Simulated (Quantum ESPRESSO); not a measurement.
## BaVO3 with and without spin polarisation

Aim: the moments that BaVO3 holds when they start parallel.

Program: Quantum ESPRESSO 7.5. Level of theory: LDA with U = 3.2 eV on V d (ortho-atomic projectors); plane waves with GBRV 1.5 LDA potentials, no spin-orbit coupling. Results are calculated unless marked as measured.

## 1. The starting structure

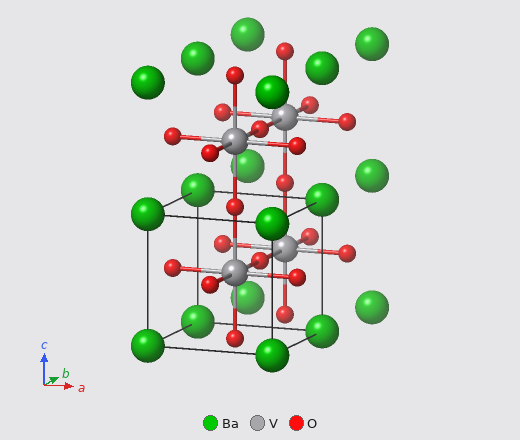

The starting structure, seen slightly off an axis (barium green, vanadium grey, oxygen red). 1×2×2 cells are drawn. Some periodic images of atoms are drawn too.

Structure file:

```cif
data_structure
_symmetry_space_group_name_H-M 'P 1'
_symmetry_Int_Tables_number 1
_cell_length_a 3.9825
_cell_length_b 3.9825
_cell_length_c 3.9825
_cell_angle_alpha 90.000
_cell_angle_beta 90.000
_cell_angle_gamma 90.000
_cell_volume 63.16
loop_
_atom_site_label
_atom_site_type_symbol
_atom_site_fract_x
_atom_site_fract_y
_atom_site_fract_z
_atom_site_occupancy
Ba1 Ba 0.00000 0.00000 0.00000 1
V2 V 0.50000 0.50000 0.50000 1
O3 O 0.50000 0.00000 0.50000 1
O4 O 0.00000 0.50000 0.50000 1
O5 O 0.50000 0.50000 0.00000 1
```

The cell comes from Materials Project 2023-11-01, a database of computed structures, and need not be the stable phase.

## 2. Start 1: ferro +

The signs are those of the starting moments on the seeded atoms, the atoms that are given a moment.

pw.in

```
&CONTROL
  calculation = 'scf'
  prefix = 'pwscf'
  outdir = './tmp'
  pseudo_dir = './pseudo'
  disk_io = 'nowf'
/
&SYSTEM
  ibrav = 0
  nat = 5
  ntyp = 3
  ecutwfc = 40
  ecutrho = 280
  nbnd = 31
  occupations = 'smearing'
  smearing = 'fd'
  degauss = 0.00367493
  nspin = 2
  starting_magnetization(1) = 0
  starting_magnetization(2) = 0.1538
  starting_magnetization(3) = 0
/
&ELECTRONS
  conv_thr = 1d-08
  electron_maxstep = 150
  mixing_beta = 0.3
/
ATOMIC_SPECIES
Ba    137.3270 ba_lda_v1.uspp.F.UPF
V      50.9415 v_lda_v1.4.uspp.F.UPF
O      15.9990 o_lda_v1.2.uspp.F.UPF
CELL_PARAMETERS angstrom
   3.9824850000    0.0000000000    0.0000000000
   0.0000000000    3.9824850000    0.0000000000
   0.0000000000    0.0000000000    3.9824850000
ATOMIC_POSITIONS crystal
Ba      0.0000000000    0.0000000000    0.0000000000
V       0.5000000000    0.5000000000    0.5000000000
O       0.5000000000    0.0000000000    0.5000000000
O       0.0000000000    0.5000000000    0.5000000000
O       0.5000000000    0.5000000000    0.0000000000
K_POINTS automatic
6 6 6 0 0 0
HUBBARD {ortho-atomic}
U V-3d 3.2000
```

Started as:

```sh
$ OMP_NUM_THREADS=1 mpirun -n 2 pw.x -nk 2 -in pw.in > pw.out
```

The program printed:

```text
Program PWSCF v.7.5 starts

     Message from routine setup:
     using ibrav=0 with symmetry is DISCOURAGED, use correct ibrav instead

     K-points division:     npool     =       2
     Subspace diagonalization in iterative solution of the eigenvalue problem:

     G-vector sticks info
     --------------------
     sticks:   dense  smooth     PW     G-vecs:    dense   smooth      PW
     Sum        1265     725    221                33641    14531    2517

     Using Slab Decomposition

     bravais-lattice index     =            0
     lattice parameter (alat)  =       7.5258  a.u.
     unit-cell volume          =     426.2448 (a.u.)^3
     number of atoms/cell      =            5
     number of atomic types    =            3
     number of electrons       =        41.00
     number of Kohn-Sham states=           31
     kinetic-energy cutoff     =      40.0000  Ry
     charge density cutoff     =     280.0000  Ry
     scf convergence threshold =      1.0E-08
     mixing beta               =       0.3000
     number of iterations used =            8  plain     mixing
     Exchange-correlation= SLA  PZ   NOGX NOGC
                           (   1   1   0   0   0   0   0)
     Hubbard projectors: ortho-atomic
     Hubbard parameters of DFT+U (Dudarev formulation) in eV:
     U(V-3d) =  3.2000

     Internal variables: lda_plus_u =T, lda_plus_u_kind = 0

     Internal variables: orbital_resolved =F, hub_pot_fix =F, apply_U = F

     celldm(1)=   7.525806  celldm(2)=   0.000000  celldm(3)=   0.000000
     celldm(4)=   0.000000  celldm(5)=   0.000000  celldm(6)=   0.000000

     crystal axes: (cart. coord. in units of alat)
               a(1) = (   1.000000   0.000000   0.000000 )
               a(2) = (   0.000000   1.000000   0.000000 )
               a(3) = (   0.000000   0.000000   1.000000 )

     reciprocal axes: (cart. coord. in units 2 pi/alat)
               b(1) = (  1.000000  0.000000  0.000000 )
               b(2) = (  0.000000  1.000000  0.000000 )
               b(3) = (  0.000000  0.000000  1.000000 )

     PseudoPot. # 1 for Ba read from file:
     ba_lda_v1.uspp.F.UPF
     Pseudo is Ultrasoft + core correction, Zval = 10.0
     Generated by new atomic code, or converted to UPF format
     Using radial grid of  907 points,  7 beta functions with:
                l(1) =   0
                l(2) =   0
                l(3) =   1
                l(4) =   1
                l(5) =   2
                l(6) =   2
                l(7) =   3
     Q(r) pseudized with  6 coefficients,  rinner =    1.700   1.700   1.700
                                                       1.700   1.700   1.700
                                                       1.700

     PseudoPot. # 2 for V  read from file:
     v_lda_v1.4.uspp.F.UPF
     Pseudo is Ultrasoft + core correction, Zval = 13.0
     Generated by new atomic code, or converted to UPF format
     Using radial grid of  853 points,  6 beta functions with:
                l(1) =   0
                l(2) =   0
                l(3) =   1
                l(4) =   1
                l(5) =   2
                l(6) =   2
     Q(r) pseudized with  8 coefficients,  rinner =    1.100   1.100   1.100
                                                       1.100   1.100

     PseudoPot. # 3 for O  read from file:
     o_lda_v1.2.uspp.F.UPF
     Pseudo is Ultrasoft + core correction, Zval =  6.0
     Generated by new atomic code, or converted to UPF format
     Using radial grid of  737 points,  5 beta functions with:
                l(1) =   0
                l(2) =   0
                l(3) =   1
                l(4) =   1
                l(5) =   2
     Q(r) pseudized with  8 coefficients,  rinner =    0.900   0.900   0.900
                                                       0.900   0.900

     atomic species   valence    mass     pseudopotential
     Ba               10.00   137.32700     Ba( 1.00)
     V                13.00    50.94150     V ( 1.00)
     O                 6.00    15.99900     O ( 1.00)

     Starting magnetic structure
     atomic species   magnetization
     Ba              0.000
     V               0.154
     O               0.000

     48 Sym. Ops., with inversion, found

   Cartesian axes

     site n.     atom                  positions (alat units)
         1        Ba     tau(   1) = (   0.0000000   0.0000000   0.0000000  )
         2        V      tau(   2) = (   0.5000000   0.5000000   0.5000000  )
         3        O      tau(   3) = (   0.5000000   0.0000000   0.5000000  )
         4        O      tau(   4) = (   0.0000000   0.5000000   0.5000000  )
         5        O      tau(   5) = (   0.5000000   0.5000000   0.0000000  )

     number of k points=    20  Fermi-Dirac smearing, width (Ry)=  0.0037
                       cart. coord. in units 2pi/alat
        k(    1) = (   0.0000000   0.0000000   0.0000000), wk =   0.0046296
        k(    2) = (   0.0000000   0.0000000   0.1666667), wk =   0.0277778
        k(    3) = (   0.0000000   0.0000000   0.3333333), wk =   0.0277778
        k(    4) = (   0.0000000   0.0000000  -0.5000000), wk =   0.0138889
        k(    5) = (   0.0000000   0.1666667   0.1666667), wk =   0.0555556
        [... 15 further k-points ...]

     Dense  grid:    33641 G-vectors     FFT dimensions: (  45,  45,  45)

     Smooth grid:    14531 G-vectors     FFT dimensions: (  32,  32,  32)

     Check: negative core charge=   -0.000003
     Generating pointlists ...
     new r_m :   0.2917 (alat units)  2.1951 (a.u.) for type    1
     new r_m :   0.2063 (alat units)  1.5522 (a.u.) for type    2
     new r_m :   0.2063 (alat units)  1.5522 (a.u.) for type    3

     Initial potential from superposition of free atoms

     starting charge      40.9863, renormalised to      41.0000

     negative rho (up, down):  4.842E-02 4.854E-02

     STARTING HUBBARD OCCUPATIONS:

     =================== HUBBARD OCCUPATIONS ===================
     ------------------------ ATOM    2 ------------------------
     Tr[ns(  2)] (up, down, total) =   3.00000  0.00000  3.00000
     Atomic magnetic moment for atom   2 =   3.00000
     [... lines left out ...]
     Number of occupied Hubbard levels =    3.0000

     Atomic wfc used for Hubbard projectors are orthogonalized

     Starting wfcs are   35 randomized atomic wfcs

     Self-consistent Calculation

     iteration #  1     ecut=    40.00 Ry     beta= 0.30
     Davidson diagonalization with overlap
     ethr =  1.00E-02,  avg # of iterations =  3.2

     =================== HUBBARD OCCUPATIONS ===================
     ------------------------ ATOM    2 ------------------------
     Tr[ns(  2)] (up, down, total) =   1.60288  0.43785  2.04073
     Atomic magnetic moment for atom   2 =   1.16502
     [... lines left out ...]
     Number of occupied Hubbard levels =    2.0407

     negative rho (up, down):  4.737E-02 4.753E-02

     total energy              =    -312.17796476 Ry
     estimated scf accuracy    <       2.02839105 Ry

     total magnetization       =     1.00 Bohr mag/cell
     absolute magnetization    =     1.31 Bohr mag/cell

     iteration #  2     ecut=    40.00 Ry     beta= 0.30
     Davidson diagonalization with overlap
     ethr =  4.95E-03,  avg # of iterations =  2.0

     negative rho (up, down):  4.673E-02 4.693E-02

     total energy              =    -312.53507681 Ry
     estimated scf accuracy    <       0.50158088 Ry

     total magnetization       =     1.00 Bohr mag/cell
     absolute magnetization    =     1.88 Bohr mag/cell

     iteration #  3     ecut=    40.00 Ry     beta= 0.30
     Davidson diagonalization with overlap
     ethr =  1.22E-03,  avg # of iterations =  2.3

     negative rho (up, down):  4.601E-02 4.625E-02

     total energy              =    -312.61898029 Ry
     estimated scf accuracy    <       0.08011105 Ry

     total magnetization       =     1.00 Bohr mag/cell
     absolute magnetization    =     1.46 Bohr mag/cell

     [... further iterations left out ...]

     iteration # 10     ecut=    40.00 Ry     beta= 0.30
     Davidson diagonalization with overlap
     ethr =  1.12E-09,  avg # of iterations =  2.4

     negative rho (up, down):  4.437E-02 4.595E-02

     total energy              =    -312.63506834 Ry
     estimated scf accuracy    <       0.00000313 Ry

     total magnetization       =     1.00 Bohr mag/cell
     absolute magnetization    =     1.60 Bohr mag/cell

     iteration # 11     ecut=    40.00 Ry     beta= 0.30
     Davidson diagonalization with overlap
     ethr =  1.12E-09,  avg # of iterations =  2.0

     negative rho (up, down):  4.437E-02 4.595E-02

     total energy              =    -312.63506861 Ry
     estimated scf accuracy    <       0.00000007 Ry

     total magnetization       =     1.00 Bohr mag/cell
     absolute magnetization    =     1.60 Bohr mag/cell

     iteration # 12     ecut=    40.00 Ry     beta= 0.30
     Davidson diagonalization with overlap
     ethr =  1.82E-10,  avg # of iterations =  1.3

     negative rho (up, down):  4.437E-02 4.595E-02

     total energy              =    -312.63506861 Ry
     estimated scf accuracy    <       0.00000001 Ry

     total magnetization       =     1.00 Bohr mag/cell
     absolute magnetization    =     1.60 Bohr mag/cell

     iteration # 13     ecut=    40.00 Ry     beta= 0.30
     Davidson diagonalization with overlap
     ethr =  3.39E-11,  avg # of iterations =  1.4

     negative rho (up, down):  4.437E-02 4.595E-02

     Magnetic moment per site  (integrated on atomic sphere of radius R)
     atom   1 (R=0.292)  charge=  6.8278  magn= -0.0051
     atom   2 (R=0.206)  charge=  9.6605  magn=  0.9974
     atom   3 (R=0.206)  charge=  5.4246  magn= -0.0887
     atom   4 (R=0.206)  charge=  5.4246  magn= -0.0887
     atom   5 (R=0.206)  charge=  5.4246  magn= -0.0887

     End of self-consistent calculation

     =================== HUBBARD OCCUPATIONS ===================
     ------------------------ ATOM    2 ------------------------
     Tr[ns(  2)] (up, down, total) =   2.28630  0.96202  3.24832
     Atomic magnetic moment for atom   2 =   1.32427
     [... lines left out ...]
     Number of occupied Hubbard levels =    3.2483

     [... lines left out ...]
     the Fermi energy is    11.5745 ev

!    total energy              =    -312.63506861 Ry
     estimated scf accuracy    <          2.5E-10 Ry
     smearing contrib. (-TS)   =      -0.00174332 Ry
     internal energy E=F+TS    =    -312.63332529 Ry

     The total energy is F=E-TS. E is the sum of the following terms:
     one-electron contribution =     -95.02081148 Ry
     hartree contribution      =      71.27989258 Ry
     xc contribution           =     -68.73194763 Ry
     ewald contribution        =    -220.38745549 Ry
     Hubbard energy            =       0.22699673 Ry

     total magnetization       =     1.00 Bohr mag/cell
     absolute magnetization    =     1.60 Bohr mag/cell

     convergence has been achieved in  13 iterations

=------------------------------------------------------------------------------=
   JOB DONE.
=------------------------------------------------------------------------------=
```

Wall time 27 s (2 MPI ranks of Arm Neoverse V1, shared host); peak memory 0.39 GiB.

Spin moment in the atom's sphere by atom:

```
atom  spin moment in the atom's sphere (μB)
 Ba1                                 -0.005
  V2                                  0.997
  O3                                 -0.089
  O4                                 -0.089
  O5                                 -0.089
```

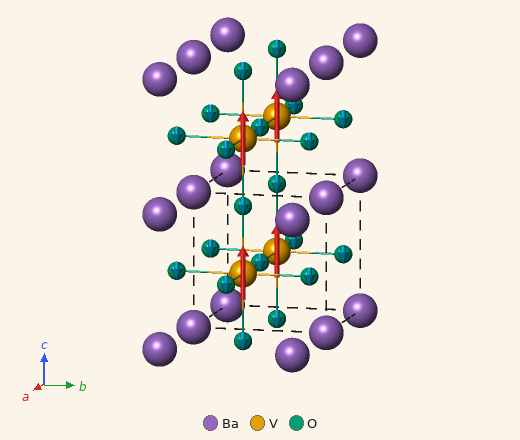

Spin moment in the atom's sphere as arrows, the longest 0.997 μB. Up and down stand for the sign. Arrows give size and sign along the axis of quantisation, drawn up and down the page. Each arrow also spans its atom, so small moments look longer than they are. The two directions have two colours. 2×1×2 cells are drawn. Some periodic images of atoms are drawn too.

Numbers from this step:

| Quantity | Value |
| --- | --- |
| smearing term TS | 0.02372 eV |
| magnetization | 1 μB |
| absolute magnetization | 1.599 μB |
| final state | ferromagnetic |

## 3. Run 2, typed as no spin polarisation

pw.in, as its differences from that of step 2:

```diff
@@ -13,3 +13,3 @@
   ecutrho = 280
-  nbnd = 31
+  nbnd = 30
   occupations = 'smearing'
@@ -17,6 +17,2 @@
   degauss = 0.00367493
-  nspin = 2
-  starting_magnetization(1) = 0
-  starting_magnetization(2) = 0.1538
-  starting_magnetization(3) = 0
 /
```

The program printed:

```text
[banner, memory and clock lines left out]
Program PWSCF v.7.5 starts

     Message from routine setup:
     using ibrav=0 with symmetry is DISCOURAGED, use correct ibrav instead

     bravais-lattice index     =            0
     lattice parameter (alat)  =       7.5258  a.u.
     unit-cell volume          =     426.2448 (a.u.)^3
     number of atoms/cell      =            5
     number of atomic types    =            3
     number of electrons       =        41.00
     number of Kohn-Sham states=           30
     kinetic-energy cutoff     =      40.0000  Ry
     charge density cutoff     =     280.0000  Ry
     scf convergence threshold =      1.0E-08
     mixing beta               =       0.3000
     number of iterations used =            8  plain     mixing
     Exchange-correlation= SLA  PZ   NOGX NOGC
                           (   1   1   0   0   0   0   0)
     Hubbard projectors: ortho-atomic
     Hubbard parameters of DFT+U (Dudarev formulation) in eV:
     U(V-3d) =  3.2000

     Internal variables: lda_plus_u =T, lda_plus_u_kind = 0

     Internal variables: orbital_resolved =F, hub_pot_fix =F, apply_U = F

     celldm(1)=   7.525806  celldm(2)=   0.000000  celldm(3)=   0.000000
     celldm(4)=   0.000000  celldm(5)=   0.000000  celldm(6)=   0.000000

     crystal axes: (cart. coord. in units of alat)
               a(1) = (   1.000000   0.000000   0.000000 )
               a(2) = (   0.000000   1.000000   0.000000 )
               a(3) = (   0.000000   0.000000   1.000000 )

     reciprocal axes: (cart. coord. in units 2 pi/alat)
               b(1) = (  1.000000  0.000000  0.000000 )
               b(2) = (  0.000000  1.000000  0.000000 )
               b(3) = (  0.000000  0.000000  1.000000 )

     PseudoPot. # 1 for Ba read from file:
     ba_lda_v1.uspp.F.UPF
     Pseudo is Ultrasoft + core correction, Zval = 10.0

     PseudoPot. # 2 for V  read from file:
     v_lda_v1.4.uspp.F.UPF
     Pseudo is Ultrasoft + core correction, Zval = 13.0

     PseudoPot. # 3 for O  read from file:
     o_lda_v1.2.uspp.F.UPF
     Pseudo is Ultrasoft + core correction, Zval =  6.0

     atomic species   valence    mass     pseudopotential
     Ba               10.00   137.32700     Ba( 1.00)
     V                13.00    50.94150     V ( 1.00)
     O                 6.00    15.99900     O ( 1.00)

     48 Sym. Ops., with inversion, found

   Cartesian axes

     site n.     atom                  positions (alat units)
         1        Ba     tau(   1) = (   0.0000000   0.0000000   0.0000000  )
         2        V      tau(   2) = (   0.5000000   0.5000000   0.5000000  )
         3        O      tau(   3) = (   0.5000000   0.0000000   0.5000000  )
         4        O      tau(   4) = (   0.0000000   0.5000000   0.5000000  )
         5        O      tau(   5) = (   0.5000000   0.5000000   0.0000000  )

     number of k points=    20  Fermi-Dirac smearing, width (Ry)=  0.0037
                       cart. coord. in units 2pi/alat
        k(    1) = (   0.0000000   0.0000000   0.0000000), wk =   0.0092593
        k(    2) = (   0.0000000   0.0000000   0.1666667), wk =   0.0555556
        k(    3) = (   0.0000000   0.0000000   0.3333333), wk =   0.0555556
        k(    4) = (   0.0000000   0.0000000  -0.5000000), wk =   0.0277778
        k(    5) = (   0.0000000   0.1666667   0.1666667), wk =   0.1111111
        [... 15 further k-points ...]

     Dense  grid:    33641 G-vectors     FFT dimensions: (  45,  45,  45)

     Smooth grid:    14531 G-vectors     FFT dimensions: (  32,  32,  32)

     Check: negative core charge=   -0.000003

     Initial potential from superposition of free atoms

     starting charge      40.9863, renormalised to      41.0000

     negative rho (up, down):  9.696E-02 0.000E+00

     STARTING HUBBARD OCCUPATIONS:

     =================== HUBBARD OCCUPATIONS ===================
     ------------------------ ATOM    2 ------------------------
     Tr[ns(  2)] =   3.00000
     [... lines left out ...]
     Number of occupied Hubbard levels =    3.0000

     Atomic wfc used for Hubbard projectors are orthogonalized

     Starting wfcs are   35 randomized atomic wfcs

     Self-consistent Calculation

     iteration #  1     ecut=    40.00 Ry     beta= 0.30
     Davidson diagonalization with overlap
     ethr =  1.00E-02,  avg # of iterations =  2.0

     =================== HUBBARD OCCUPATIONS ===================
     ------------------------ ATOM    2 ------------------------
     Tr[ns(  2)] =   1.99955
     [... lines left out ...]
     Number of occupied Hubbard levels =    1.9996

     negative rho (up, down):  9.483E-02 0.000E+00

     total energy              =    -312.13100952 Ry
     estimated scf accuracy    <       2.10035005 Ry

     iteration #  2     ecut=    40.00 Ry     beta= 0.30
     Davidson diagonalization with overlap
     ethr =  5.12E-03,  avg # of iterations =  2.0

     negative rho (up, down):  9.366E-02 0.000E+00

     total energy              =    -312.48510222 Ry
     estimated scf accuracy    <       0.69352922 Ry

     [... further iterations left out ...]

     iteration # 11     ecut=    40.00 Ry     beta= 0.30
     Davidson diagonalization with overlap
     ethr =  2.65E-09,  avg # of iterations =  1.5

     negative rho (up, down):  8.900E-02 0.000E+00

     total energy              =    -312.61683826 Ry
     estimated scf accuracy    <       0.00000007 Ry

     iteration # 12     ecut=    40.00 Ry     beta= 0.30
     Davidson diagonalization with overlap
     ethr =  1.60E-10,  avg # of iterations =  1.6

     negative rho (up, down):  8.900E-02 0.000E+00

     End of self-consistent calculation

     =================== HUBBARD OCCUPATIONS ===================
     ------------------------ ATOM    2 ------------------------
     Tr[ns(  2)] =   3.28728
     [... lines left out ...]
     Number of occupied Hubbard levels =    3.2873
     [... lines left out ...]
     the Fermi energy is    11.8789 ev

!    total energy              =    -312.61683825 Ry
     estimated scf accuracy    <          9.0E-09 Ry
     smearing contrib. (-TS)   =      -0.00139838 Ry
     internal energy E=F+TS    =    -312.61543988 Ry

     The total energy is F=E-TS. E is the sum of the following terms:
     one-electron contribution =     -94.97398957 Ry
     hartree contribution      =      71.16272934 Ry
     xc contribution           =     -68.67525961 Ry
     ewald contribution        =    -220.38745549 Ry
     Hubbard energy            =       0.25853545 Ry

     convergence has been achieved in  12 iterations
```

Wall time 14 s (2 MPI ranks); peak memory 0.22 GiB.

Read from the output:

```
smearing term TS : 0.01903 eV
final state      : non-magnetic (no spin polarisation)
```

[end of part 1 of 2]

[Logs and program files are shortened in this print: banners, set-up blocks, solver, clock and traceback lines can be left out without a mark of their own.]

[Logs are printed without paths, hosts, clocks, repeated set-up lines and the standing remarks that a program may print on its own settings, such as how far it seeks lower states.]

[Hosts, paths, dates, database ids (printed as entryN), source tags and the programs' standing remarks are cut or masked in the printed files.]

[Where a cell is said to come from a database of computed structures, the database is the Materials Project.]
